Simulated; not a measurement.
**Run report: CH5FO2Si, geometry relaxation**

- system: CH5FO2Si
- method: RKS PBE0-D4/def2-TZVP

The geometry: PBE-D4/def2-SVP start. Figures and captions count atoms from 1; the log counts them from 0 in places.

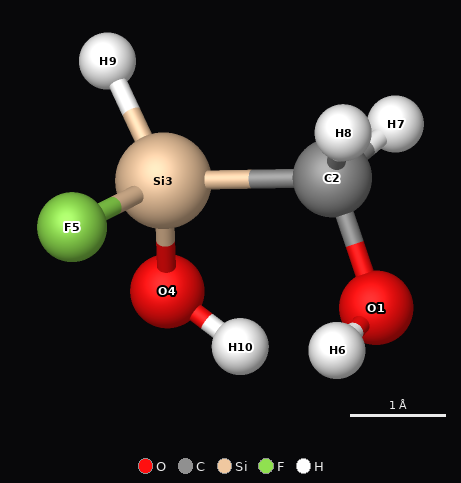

Fig. 1: The starting structure (ball-and-stick view, seen at a tilt; atoms are numbered from 1 in the order of the input). Bond lengths as drawn: C–H 1.11 Å, C–O 1.44 Å, C–Si 1.90 Å, F–Si 1.65 Å, H–O 0.98 Å, H–Si 1.49 Å and O–Si 1.67 Å.

**Input**
```yaml
crystal:
  periodic: [false, false, false]
  atoms:
    - {symbol: O, position_ang: [-0.869646, -0.927545, -1.018094]}
    - {symbol: C, position_ang: [-0.314811, -0.915998, 0.315988]}
    - {symbol: Si, position_ang: [0.577814, 0.752446, 0.504254]}
    - {symbol: O, position_ang: [1.243849, 1.026045, -0.997214]}
    - {symbol: F, position_ang: [-0.585922, 1.870968, 0.826680]}
    - {symbol: H, position_ang: [-1.664978, -0.361538, -1.000137]}
    - {symbol: H, position_ang: [0.416967, -1.751128, 0.360927]}
    - {symbol: H, position_ang: [-1.081415, -1.128427, 1.096240]}
    - {symbol: H, position_ang: [1.626516, 0.895763, 1.557175]}
    - {symbol: H, position_ang: [0.734924, 0.488214, -1.642921]}
basis:
  gaussian: {orbitals: def2-TZVP}
hamiltonian: {xc: pbe0, dispersion: d4}
relax: {f_tol: 0.005, max_steps: 150}
```

Launch command:
```bash
dft run in.yaml --threads 4 --pin off --events-out ev --progress --plain --max-ram 10444MiB
```

**Output**
```
Functional definition: PBE0
  name "PBE0"
  cite "Adamo & Barone, J. Chem. Phys. 110, 6158 (1999) doi:10.1063/1.478522"
  cite "Perdew, Burke & Ernzerhof, Phys. Rev. Lett. 77, 3865 (1996) doi:10.1103/PhysRevLett.77.3865"
  parent pbe
  parameter a = 0.25
  parameter kappa = 0.804
  parameter beta = 0.06672455060314922
  exchange = (1 - a)*pbe_x(kappa = kappa, mu = beta*pi^2/3) + a*exact_x
  correlation = pbe_c(beta = beta)
1126 factors; their error is unknown
mean field evaluation 1: about -15793.6480 eV, gradient 7.2e1 eV
mean field evaluation 2: about -15783.2712 eV, gradient 1.1e2 eV
mean field evaluation 4: about -15801.9935 eV, gradient 4.2e0 eV
mean field evaluation 8: about -15802.0745 eV, gradient 3.9e-1 eV
mean field evaluation 16: about -15802.0747 eV, gradient 5.2e-5 eV
mean field -15802.07465056 eV, -580.7155323772 hartree, gradient 5.2e-5 eV, S^2 0.000000; 0 other end points of the search recorded, 0 dependent functions left out
the calculation of the forces begins
reference -15802.07467897 eV, -580.7155334214 hartree; 25, 25 occupied and 166, 166 virtual orbitals, 1126 factors
relax step   1: F+E_penalty+E_count = -15802.23031531 eV  Δ(F+E_penalty+E_count) = +0.000e0 eV  max|allowed force component| = 9.239e-1 eV/Å  Δτ_max = 0.0000 Å  (27 SCF iters, accepted)
these checks for a lower state are left out or cut short: starts, cluster_reference, orbital_swaps, neighbouring_geometries, increment
1126 factors; their error is unknown
mean field -15802.14201811 eV, -580.7180080891 hartree, gradient 1.8e-5 eV, S^2 0.000000; 0 other end points of the search recorded, 0 dependent functions left out
[... from here on the field's lines of each further geometry are left out, up to the last ...]
relax step   2: F+E_penalty+E_count = -15802.29738305 eV  Δ(F+E_penalty+E_count) = -6.707e-2 eV  max|allowed force component| = 5.695e-1 eV/Å  Δτ_max = 0.0551 Å  (31 SCF iters, accepted)
relax step   3: F+E_penalty+E_count = -15802.32510721 eV  Δ(F+E_penalty+E_count) = -2.772e-2 eV  max|allowed force component| = 1.382e-1 eV/Å  Δτ_max = 0.0478 Å  (31 SCF iters, accepted)
relax step   4: F+E_penalty+E_count = -15802.31932428 eV  Δ(F+E_penalty+E_count) = +5.783e-3 eV  max|allowed force component| = 4.661e-1 eV/Å  Δτ_max = 0.0779 Å  (30 SCF iters, rejected (line search))
relax step   5: F+E_penalty+E_count = -15802.33003662 eV  Δ(F+E_penalty+E_count) = -4.929e-3 eV  max|allowed force component| = 5.372e-2 eV/Å  Δτ_max = 0.0380 Å  (31 SCF iters, accepted)
relax step   6: F+E_penalty+E_count = -15802.33339541 eV  Δ(F+E_penalty+E_count) = -3.359e-3 eV  max|allowed force component| = 7.110e-2 eV/Å  Δτ_max = 0.0777 Å  (30 SCF iters, accepted)
relax step   7: F+E_penalty+E_count = -15802.22795128 eV  Δ(F+E_penalty+E_count) = +1.054e-1 eV  max|allowed force component| = 1.184e0 eV/Å  Δτ_max = 0.0809 Å  (31 SCF iters, rejected (line search))
relax step   8: F+E_penalty+E_count = -15802.33522950 eV  Δ(F+E_penalty+E_count) = -1.834e-3 eV  max|allowed force component| = 4.062e-2 eV/Å  Δτ_max = 0.0405 Å  (30 SCF iters, accepted)
relax step   9: F+E_penalty+E_count = -15802.33723751 eV  Δ(F+E_penalty+E_count) = -2.008e-3 eV  max|allowed force component| = 8.532e-2 eV/Å  Δτ_max = 0.0680 Å  (30 SCF iters, accepted)
relax step  10: F+E_penalty+E_count = -15802.33817116 eV  Δ(F+E_penalty+E_count) = -9.337e-4 eV  max|allowed force component| = 7.979e-2 eV/Å  Δτ_max = 0.0512 Å  (30 SCF iters, accepted)
relax step  11: F+E_penalty+E_count = -15802.33861656 eV  Δ(F+E_penalty+E_count) = -4.454e-4 eV  max|allowed force component| = 7.443e-2 eV/Å  Δτ_max = 0.0110 Å  (32 SCF iters, accepted)
relax step  12: F+E_penalty+E_count = -15802.33888543 eV  Δ(F+E_penalty+E_count) = -2.689e-4 eV  max|allowed force component| = 1.212e-2 eV/Å  Δτ_max = 0.0105 Å  (31 SCF iters, accepted)
relax step  13: F+E_penalty+E_count = -15802.33891624 eV  Δ(F+E_penalty+E_count) = -3.081e-5 eV  max|allowed force component| = 1.128e-2 eV/Å  Δτ_max = 0.0062 Å  (32 SCF iters, accepted)
the calculation of the forces begins
reference -15802.18353408 eV, -580.7195337728 hartree; 25, 25 occupied and 166, 166 virtual orbitals, 1126 factors
relax step  14: F+E_penalty+E_count = -15802.33893374 eV  Δ(F+E_penalty+E_count) = -1.750e-5 eV  max|allowed force component| = 2.254e-3 eV/Å  Δτ_max = 0.0054 Å  (32 SCF iters, accepted)
1126 factors; their error is unknown
mean field evaluation 128: about -15802.1835 eV, gradient 5.5e-3 eV
```

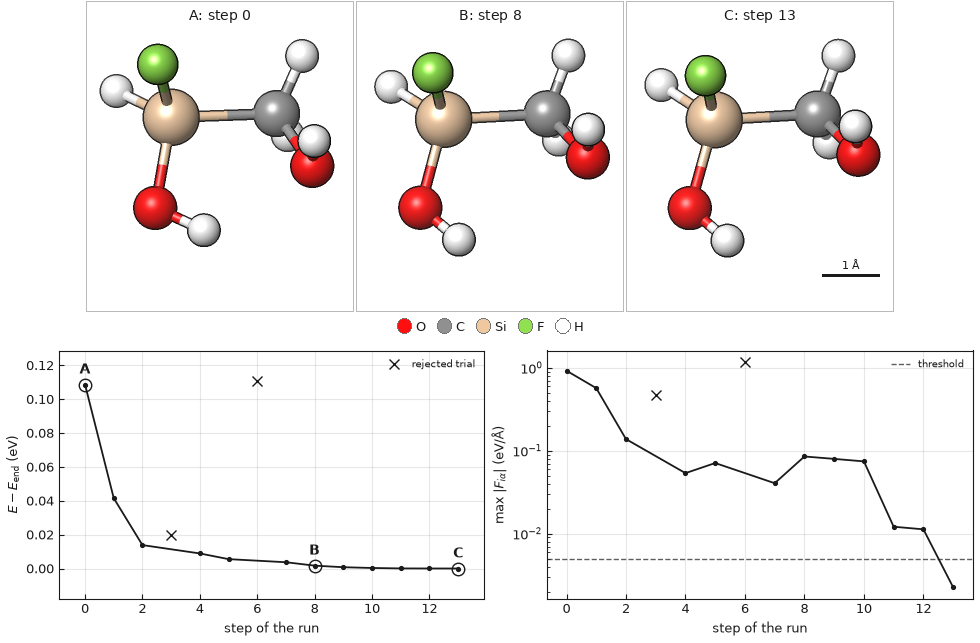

Fig. 2: Frames of the relaxation (ball-and-stick view, seen at a tilt) above the curves, on which the letters mark them (the first geometry is step 0 here and step 1 in the log).

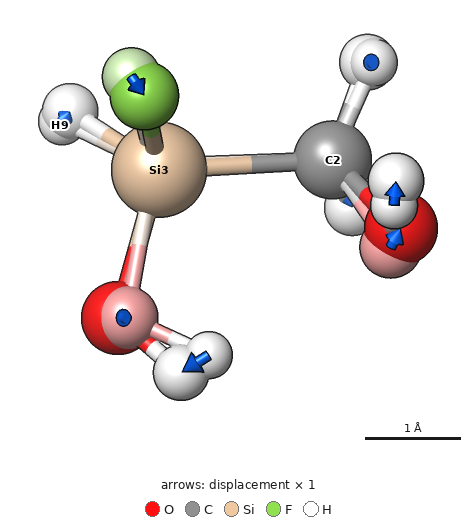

Fig. 3: Start (faint) and end (solid) with the displacements as blue arrows, at true length (ball-and-stick view, seen at a tilt). The two geometries are laid on each other by the best rigid fit. H10 moves most after the best rigid fit: 0.35 Å. By element the largest moves are H 0.35 Å, F 0.25 Å, O 0.24 Å, Si 0.07 Å, C 0.02 Å. Among the contacts that change: Si3–F5 1.646 → 1.604 Å, Si3–O4 1.665 → 1.630 Å, C2–Si3 1.902 → 1.875 Å, C2–H7 1.111 → 1.093 Å. Among the angles that change: Si3–O4–H10 107.2° → 115.7°, C2–Si3–O4 104.0° → 109.6°, O4–Si3–H9 109.8° → 107.6°. Over 13 geometry steps the energy falls by 0.109 eV. Largest force component: 0.92 eV/Å at the start, 0.0023 eV/Å at the end. The line search rejected the trial steps at points 3, 6 (counted from 0) and went back. (Atoms are counted from 1 in the order of the input.)

```
mean field -15802.18350524 eV, -580.7195327128 hartree, gradient 1.9e-5 eV, S^2 0.000000; 1 other end points of the search recorded, 0 dependent functions left out
the calculation of the forces begins
reference -15802.18353408 eV, -580.7195337728 hartree; 25, 25 occupied and 166, 166 virtual orbitals, 1126 factors
Total energy: -15802.33896259 eV, -580.7252456651 hartree
Atom 0 at    -1.076584    -0.939804    -0.902908 Å, force    -0.001972     0.000755    -0.000611 eV/Å
Atom 1 at    -0.313203    -0.939167     0.309221 Å, force    -0.001465     0.000893     0.001318 eV/Å
Atom 2 at     0.551291     0.718518     0.446692 Å, force     0.001083     0.000631     0.001632 eV/Å
Atom 3 at     1.404973     1.004900    -0.911600 Å, force    -0.001121    -0.001045    -0.000798 eV/Å
Atom 4 at    -0.632804     1.791387     0.590057 Å, force     0.000128    -0.000059     0.000029 eV/Å
Atom 5 at    -1.814468    -0.334048    -0.790320 Å, force     0.002254    -0.001625    -0.000808 eV/Å
Atom 6 at     0.418778    -1.745669     0.212587 Å, force    -0.000604    -0.000756    -0.000901 eV/Å
Atom 7 at    -0.934503    -1.182556     1.180363 Å, force     0.002252     0.000762     0.000067 eV/Å
Atom 8 at     1.463385     0.901550     1.594179 Å, force    -0.001169    -0.000200    -0.000822 eV/Å
Atom 9 at     1.016433     0.673689    -1.725372 Å, force     0.000612     0.000645     0.000894 eV/Å
Dipole moment:    -0.138535    -0.236215     0.068087 e Å
```

**Trajectory as extended XYZ (Å, eV, eV/Å), 14 frames, from step=1 to step=14**
```
10
Properties=species:S:1:pos:R:3:forces:R:3 step=1 energy=-15802.23032
O    -0.8696   -0.9275   -1.0181   -0.5628   0.3957   0.4325
C    -0.3148   -0.9160    0.3160    0.1414  -0.2058   0.2753
Si    0.5778    0.7524    0.5043   -0.4298   0.7086  -0.5662
O     1.2438    1.0260   -0.9972   -0.8218  -0.5559   0.5424
F    -0.5859    1.8710    0.8267    0.9239  -0.8768  -0.2434
H    -1.6650   -0.3615   -1.0001    0.5550  -0.4509  -0.0731
H     0.4170   -1.7511    0.3609   -0.3719   0.4287  -0.0708
H    -1.0814   -1.1284    1.0962    0.3592   0.1440  -0.4735
H     1.6265    0.8958    1.5572   -0.2435  -0.0312  -0.2151
H     0.7349    0.4882   -1.6429    0.4503   0.4436   0.3919
10
Properties=species:S:1:pos:R:3:forces:R:3 step=2 energy=-15802.29738
O    -0.8975   -0.9403   -1.0017   -0.1599   0.1503   0.1824
C    -0.3147   -0.9104    0.3145    0.0612  -0.0378   0.0361
Si    0.5763    0.7464    0.4910   -0.3207   0.5695  -0.3089
O     1.2644    1.0397   -0.9809   -0.5111  -0.3547   0.4150
F    -0.5721    1.8561    0.8110    0.5630  -0.5508  -0.1708
H    -1.6957   -0.3973   -0.9782    0.1676  -0.1423  -0.0457
H     0.4073   -1.7375    0.3506   -0.1089   0.1224  -0.0162
H    -1.0657   -1.1120    1.0933    0.1276   0.0550  -0.1120
H     1.6026    0.8821    1.5480   -0.0541  -0.0321  -0.0348
H     0.7784    0.5220   -1.6446    0.2353   0.2205   0.0547
10
Properties=species:S:1:pos:R:3:forces:R:3 step=3 energy=-15802.32511
O    -0.9165   -0.9438   -0.9871    0.0193  -0.0302  -0.0021
C    -0.3117   -0.9058    0.3148   -0.0014   0.0360  -0.0424
Si    0.5690    0.7438    0.4794    0.0723   0.0268  -0.0124
O     1.2735    1.0399   -0.9639   -0.1382  -0.1149   0.0538
F    -0.5616    1.8353    0.7824   -0.0454   0.0492   0.0027
H    -1.7160   -0.4127   -0.9622   -0.0413   0.0168   0.0046
H     0.4063   -1.7283    0.3433    0.0219  -0.0381   0.0019
H    -1.0444   -1.0963    1.1045   -0.0314  -0.0291   0.0470
H     1.5765    0.8601    1.5504    0.0339   0.0032   0.0252
H     0.8082    0.5567   -1.6586    0.1103   0.0803  -0.0784
10
Properties=species:S:1:pos:R:3:forces:R:3 step=4 energy=-15802.31932 accepted=F
O    -0.9279   -0.9129   -0.9834    0.0022  -0.0944   0.1340
C    -0.3176   -0.9004    0.3190    0.0482  -0.0282  -0.0279
Si    0.5702    0.7440    0.4936   -0.2660  -0.1010  -0.4661
O     1.2804    1.0044   -0.9515    0.2359   0.1998   0.1869
F    -0.5664    1.8416    0.7613    0.0446   0.0343   0.0352
H    -1.7612   -0.4404   -0.9352   -0.0504   0.0679   0.0315
H     0.4078   -1.7167    0.3139    0.0451  -0.0547   0.0333
H    -1.0290   -1.1213    1.1223   -0.0739  -0.0059  -0.0684
H     1.5625    0.8694    1.5697    0.1194   0.0315   0.0685
H     0.8644    0.5810   -1.7068   -0.1051  -0.0493   0.0729
10
Properties=species:S:1:pos:R:3:forces:R:3 step=5 energy=-15802.33004
O    -0.9242   -0.9442   -0.9826   -0.0113  -0.0186   0.0054
C    -0.3143   -0.9078    0.3171   -0.0292   0.0041  -0.0139
Si    0.5663    0.7430    0.4799    0.0149  -0.0039   0.0079
O     1.2779    1.0343   -0.9572   -0.0246  -0.0274  -0.0191
F    -0.5625    1.8402    0.7765   -0.0144   0.0059  -0.0045
H    -1.7286   -0.4197   -0.9532   -0.0028   0.0004   0.0123
H     0.4054   -1.7308    0.3406    0.0052   0.0017   0.0006
H    -1.0443   -1.1049    1.1099    0.0014  -0.0088   0.0143
H     1.5751    0.8619    1.5516    0.0072   0.0009   0.0064
H     0.8325    0.5768   -1.6797    0.0537   0.0458  -0.0094
10
Properties=species:S:1:pos:R:3:forces:R:3 step=6 energy=-15802.33339
O    -0.9554   -0.9538   -0.9712    0.0006  -0.0118   0.0496
C    -0.3219   -0.9104    0.3168    0.0092   0.0000  -0.0359
Si    0.5640    0.7388    0.4720   -0.0146  -0.0280  -0.0101
O     1.3057    1.0406   -0.9470   -0.0087  -0.0370  -0.0609
F    -0.5674    1.8366    0.7543   -0.0228   0.0272  -0.0090
H    -1.7646   -0.4379   -0.9256    0.0045   0.0106   0.0066
H     0.4034   -1.7288    0.3301    0.0008  -0.0128  -0.0099
H    -1.0334   -1.1117    1.1265    0.0077   0.0107  -0.0100
H     1.5615    0.8562    1.5548    0.0011  -0.0021   0.0084
H     0.8912    0.6192   -1.7078    0.0221   0.0434   0.0711
10
Properties=species:S:1:pos:R:3:forces:R:3 step=7 energy=-15802.22795 accepted=F
O    -0.9726   -1.0104   -0.9160   -0.4768   0.4269  -1.1841
C    -0.2904   -0.8849    0.3102   -0.5689  -1.1662   0.3586
Si    0.5532    0.7440    0.4666    0.6496   0.2923   0.1791
O     1.3297    0.9928   -0.9427    0.4221   0.5315   0.6936
F    -0.5530    1.8682    0.7275   -0.1356  -0.0078  -0.0808
H    -1.7404   -0.4333   -0.8993   -0.0433  -0.0220  -0.0713
H     0.3896   -1.7428    0.2762    0.3350   0.2770   0.4338
H    -1.0179   -1.1006    1.0952    0.1891   0.0239   0.5525
H     1.5210    0.8506    1.5819   -0.0027   0.0038  -0.0852
H     0.8641    0.6651   -1.6968   -0.3687  -0.3592  -0.7962
10
Properties=species:S:1:pos:R:3:forces:R:3 step=8 energy=-15802.33523
O    -0.9821   -0.9565   -0.9565   -0.0181  -0.0010   0.0002
C    -0.3183   -0.9166    0.3139   -0.0294  -0.0075   0.0148
Si    0.5588    0.7349    0.4656    0.0406  -0.0274  -0.0156
O     1.3276    1.0343   -0.9391    0.0280   0.0156  -0.0129
F    -0.5818    1.8314    0.7198   -0.0070  -0.0039  -0.0083
H    -1.7787   -0.4225   -0.8952    0.0103   0.0012  -0.0004
H     0.4065   -1.7361    0.3097   -0.0006   0.0170  -0.0074
H    -1.0122   -1.1180    1.1389    0.0055  -0.0144   0.0024
H     1.5403    0.8560    1.5639   -0.0154   0.0158  -0.0036
H     0.9231    0.6419   -1.7182   -0.0138   0.0045   0.0308
10
Properties=species:S:1:pos:R:3:forces:R:3 step=9 energy=-15802.33724
O    -1.0314   -0.9550   -0.9310   -0.0663   0.0636  -0.0065
C    -0.3160   -0.9265    0.3098   -0.0447  -0.0853   0.0450
Si    0.5563    0.7250    0.4555    0.0344   0.0755  -0.0197
O     1.3693    1.0227   -0.9258    0.0184   0.0085   0.0346
F    -0.6044    1.8146    0.6580    0.0242  -0.0409  -0.0120
H    -1.8057   -0.3901   -0.8420    0.0704  -0.0420  -0.0134
H     0.4116   -1.7435    0.2653   -0.0205   0.0413   0.0005
H    -0.9769   -1.1432    1.1595    0.0360  -0.0051  -0.0090
H     1.5041    0.8756    1.5816   -0.0291  -0.0069  -0.0332
H     0.9764    0.6693   -1.7280   -0.0228  -0.0086   0.0136
10
Properties=species:S:1:pos:R:3:forces:R:3 step=10 energy=-15802.33817
O    -1.0610   -0.9462   -0.9133   -0.0519   0.0443   0.0302
C    -0.3134   -0.9341    0.3096   -0.0277  -0.0763   0.0184
Si    0.5521    0.7213    0.4479    0.0113   0.0798   0.0017
O     1.3942    1.0134   -0.9182   -0.0280  -0.0116   0.0381
F    -0.6251    1.8026    0.6127    0.0727  -0.0739  -0.0137
H    -1.8132   -0.3551   -0.8076    0.0548  -0.0408  -0.0134
H     0.4173   -1.7466    0.2318   -0.0368   0.0575   0.0060
H    -0.9480   -1.1662    1.1765    0.0342   0.0050  -0.0487
H     1.4759    0.8854    1.5920   -0.0272   0.0115  -0.0389
H     1.0044    0.6744   -1.7286   -0.0014   0.0045   0.0204
10
Properties=species:S:1:pos:R:3:forces:R:3 step=11 energy=-15802.33862
O    -1.0646   -0.9428   -0.9122    0.0015   0.0221   0.0361
C    -0.3132   -0.9357    0.3088   -0.0234  -0.0499   0.0097
Si    0.5529    0.7203    0.4499   -0.0095   0.0744  -0.0189
O     1.3952    1.0102   -0.9163   -0.0258  -0.0157   0.0285
F    -0.6273    1.7983    0.6090    0.0507  -0.0527  -0.0076
H    -1.8106   -0.3454   -0.8056    0.0213  -0.0153  -0.0048
H     0.4186   -1.7456    0.2250   -0.0275   0.0323   0.0007
H    -0.9450   -1.1728    1.1755    0.0238   0.0039  -0.0316
H     1.4750    0.8964    1.5919   -0.0160  -0.0055  -0.0155
H     1.0023    0.6659   -1.7229    0.0049   0.0066   0.0035
10
Properties=species:S:1:pos:R:3:forces:R:3 step=12 energy=-15802.33888
O    -1.0708   -0.9424   -0.9062    0.0012  -0.0044  -0.0097
C    -0.3134   -0.9378    0.3096   -0.0047   0.0065  -0.0002
Si    0.5521    0.7192    0.4475   -0.0077   0.0014  -0.0003
O     1.3997    1.0077   -0.9140    0.0004   0.0002  -0.0035
F    -0.6295    1.7934    0.6009   -0.0019   0.0001  -0.0069
H    -1.8114   -0.3390   -0.7996    0.0011   0.0014   0.0068
H     0.4176   -1.7458    0.2201    0.0041  -0.0031  -0.0036
H    -0.9391   -1.1768    1.1786   -0.0042  -0.0026   0.0056
H     1.4678    0.8983    1.5916    0.0121   0.0001   0.0106
H     1.0104    0.6721   -1.7256   -0.0003   0.0005   0.0012
10
Properties=species:S:1:pos:R:3:forces:R:3 step=13 energy=-15802.33892
O    -1.0724   -0.9404   -0.9054   -0.0064   0.0057   0.0029
C    -0.3132   -0.9383    0.3093    0.0050  -0.0043   0.0039
Si    0.5518    0.7191    0.4479   -0.0020  -0.0021  -0.0113
O     1.4016    1.0053   -0.9129    0.0019   0.0026   0.0033
F    -0.6312    1.7927    0.5950    0.0012  -0.0006   0.0006
H    -1.8118   -0.3363   -0.7944   -0.0031  -0.0001  -0.0056
H     0.4181   -1.7457    0.2158    0.0042   0.0003   0.0032
H    -0.9371   -1.1798    1.1790   -0.0021  -0.0021  -0.0003
H     1.4661    0.9003    1.5937    0.0014   0.0007   0.0001
H     1.0115    0.6718   -1.7251   -0.0001   0.0000   0.0032
10
Properties=species:S:1:pos:R:3:forces:R:3 step=14 energy=-15802.33893
O    -1.0766   -0.9398   -0.9029   -0.0020   0.0008  -0.0006
C    -0.3132   -0.9392    0.3092   -0.0015   0.0009   0.0013
Si    0.5513    0.7185    0.4467    0.0011   0.0006   0.0016
O     1.4050    1.0049   -0.9116   -0.0011  -0.0010  -0.0008
F    -0.6328    1.7914    0.5901    0.0001  -0.0001   0.0000
H    -1.8145   -0.3340   -0.7903    0.0023  -0.0016  -0.0008
H     0.4188   -1.7457    0.2126   -0.0006  -0.0008  -0.0009
H    -0.9345   -1.1826    1.1804    0.0023   0.0008   0.0001
H     1.4634    0.9015    1.5942   -0.0012  -0.0002  -0.0008
H     1.0164    0.6737   -1.7254    0.0006   0.0006   0.0009
```

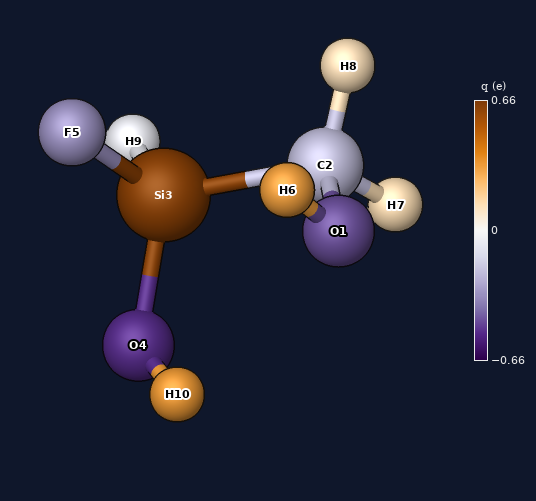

Fig. 4: Mulliken charges, as the colour of each atom (ball-and-stick view, seen at a tilt; atoms are numbered from 1 in the order of the input). By element: O −0.51 to −0.45, C −0.20, Si +0.63, F −0.32 and H −0.05 to +0.34 e.

**Key numbers**

```json
{"quantity": "outcome", "value": "converged"}
{"quantity": "total energy", "value": "−15802.3390 eV"}
{"quantity": "mean-field energy", "value": "−15802.1835 eV"}
{"quantity": "dispersion energy", "value": "−0.1554 eV"}
{"quantity": "SCF solution under orbital rotations", "value": "stable"}
{"quantity": "largest force (length of the vector) at the end", "value": "0.003 eV/Å"}
{"quantity": "dipole moment", "value": "1.36 D"}
{"quantity": "hardware", "value": "4 CPU threads, shared host"}
{"quantity": "wall time", "value": "29 s (CPU time 1.7 min)"}
{"quantity": "peak memory", "value": "0.49 GiB"}
```
